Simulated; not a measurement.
# Energies of collinear orders in KNiF₃

KNiF₃, cubic, space group Pm3̄m (No. 221); a = 4.000 Å. Several collinear patterns were run to self-consistency, and a Heisenberg model was made from the exchange couplings of one of them. Level: PBEsol+U, with U = 6 eV on Ni d.

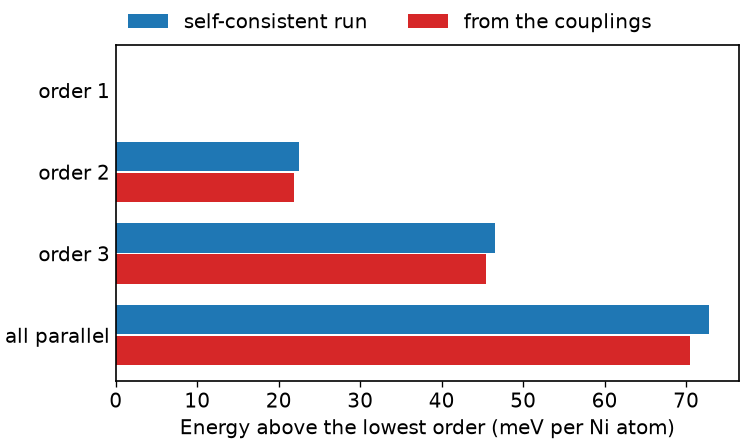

The table tells how many Ni neighbours at a given distance are antiparallel, for the strongest couplings that tell these orders apart (J in meV). Turning one neighbour from parallel to antiparallel adds 2J to the energy per atom.

| order | of 6 at 4.00 Å (J = −5.87) | of 12 at 5.66 Å (J = −0.10) | self-consistent (meV) | from couplings (meV) |
| --- | --- | --- | --- | --- |
| order 1 | 6 | 0 | 0.00 | 0.00 |
| order 2 | 4 | 8 | 22.5 | 21.9 |
| order 3 | 2 | 8 | 46.5 | 45.4 |
| all parallel | 0 | 0 | 72.8 | 70.5 |

Of the four collinear orders, order 1 is lowest, 22.5 meV under order 2. By the couplings that comes mainly from the neighbours at 4.00 Å, of which 6 point the other way in order 1 and 4 in order 2. The parallel order costs the most, 72.8 meV. Other patterns weren't tried. The couplings were taken from small rotations of the moments in the lowest state alone, yet they place the other orders to within 2.37 meV. The measured Néel temperature is about 245 K (arXiv:2110.13026).

Values given without a source come from calculations.

Run times and hardware (PBEsol+U, spin-polarised, KNiF3, cutoff 420 eV), all on 4 threads of Intel Xeon Platinum 8488C (Sapphire Rapids), shared host:

| run | atoms | k-mesh | wall time |
| --- | --- | --- | --- |
| SCF | 5 | 8×8×8 | 4.2 s |
| SCF | 10 | 4×8×8 | 2.5 s |
| SCF | 10 | 8×8×4 | 6.8 s |
| SCF | 10 | 8×4×8 | 6.9 s |
| SCF, exchange couplings and bands, from a saved state | 10 | 4×8×8 | 1.8 min |

Each time is that of one step. Some steps read the files of earlier runs, which need not all be listed here.
